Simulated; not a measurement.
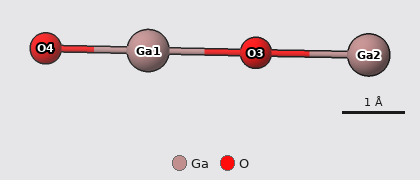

*The input geometry (ball-and-stick view, seen at a tilt; atoms are numbered from 1 in the order of the input). Sticks mark near contacts.*

## Single-point calculation of Ga₂O₂

The run: single-point calculation of Ga₂O₂. Method and program: RKS PBE/def2-mTZVPP.

Some settings of this run were made unusual or wrong on purpose. The geometry comes from this level: PBE-D4/def2-SVP.

**Input file**
```yaml
crystal:
  periodic: [false, false, false]
  atoms:
    - {symbol: Ga, position_ang: [0.663995, 0.635404, 0.004692]}
    - {symbol: Ga, position_ang: [-1.928715, -1.845612, -0.013550]}
    - {symbol: O, position_ang: [-0.601920, -0.577873, -0.006532]}
    - {symbol: O, position_ang: [1.866640, 1.788091, 0.015400]}
basis:
  gaussian: {orbitals: def2-mTZVPP, final_grid: {core_spheres: 1, valence_spheres: 1, degree: 3}}
hamiltonian: {xc: {name: PBE}}
scf: {omitted_lower_state_checks: [starts]}
```

Hardware: 4 threads of Arm Neoverse V2, 23 GiB of memory available, shared host.

Run as:
```bash
dft run in.yaml --threads 4 --pin off --events-out ev --progress --plain --max-ram 3916MiB
```

**Log**
```
Functional definition: PBE
  name "PBE"
  cite "Perdew, Burke & Ernzerhof, Phys. Rev. Lett. 77, 3865 (1996) doi:10.1103/PhysRevLett.77.3865"
  parent pbe
  parameter kappa = 0.804
  parameter beta = 0.06672455060314922
  exchange = pbe_x(kappa = kappa, mu = beta*pi^2/3)
  correlation = pbe_c(beta = beta)
these checks for a lower state are left out or cut short: starts
1052 factors; their error is unknown
mean field evaluation 1: about -108810.2137 eV, gradient 1.2e2 eV
mean field evaluation 2: about -108512.5837 eV, gradient 2.7e2 eV
mean field evaluation 4: about -108829.9851 eV, gradient 4.2e1 eV
mean field evaluation 8: about -108832.8274 eV, gradient 7.5e0 eV
mean field evaluation 16: about -108904.1781 eV, gradient 1.4e2 eV
mean field evaluation 32: about -109083.6162 eV, gradient 1.0e1 eV
mean field evaluation 64: about -109005.1154 eV, gradient 7.6e-2 eV
a density is far from that of the atoms, so the factors are made again for it
1260 factors; integrals over basis functions are off by at most 8.1e-5 eV
mean field evaluation 96: about -109002.8828 eV, gradient 1.9e1 eV
mean field -109005.14079250 eV, -4005.8650377862 hartree, gradient 3.0e-6 eV, S^2 0.000000; 0 other end points of the search recorded, 0 dependent functions left out
reference -109005.14082946 eV, -4005.8650391445 hartree; 39, 39 occupied and 81, 81 virtual orbitals, 1260 factors
Total energy: -109005.14082946 eV, -4005.8650391445 hartree
Checks for a lower state left out: starts
```

**What the run reported**

```csv
quantity,value
outcome,converged
total energy,−109005.1408 eV
SCF solution under orbital rotations,stable
wall time,6.5 s (CPU time 21 s)
peak memory,0.35 GiB
```

A setting was made wrong on purpose: grid. The program still converged, but the numbers can't be taken as results for the intended system.
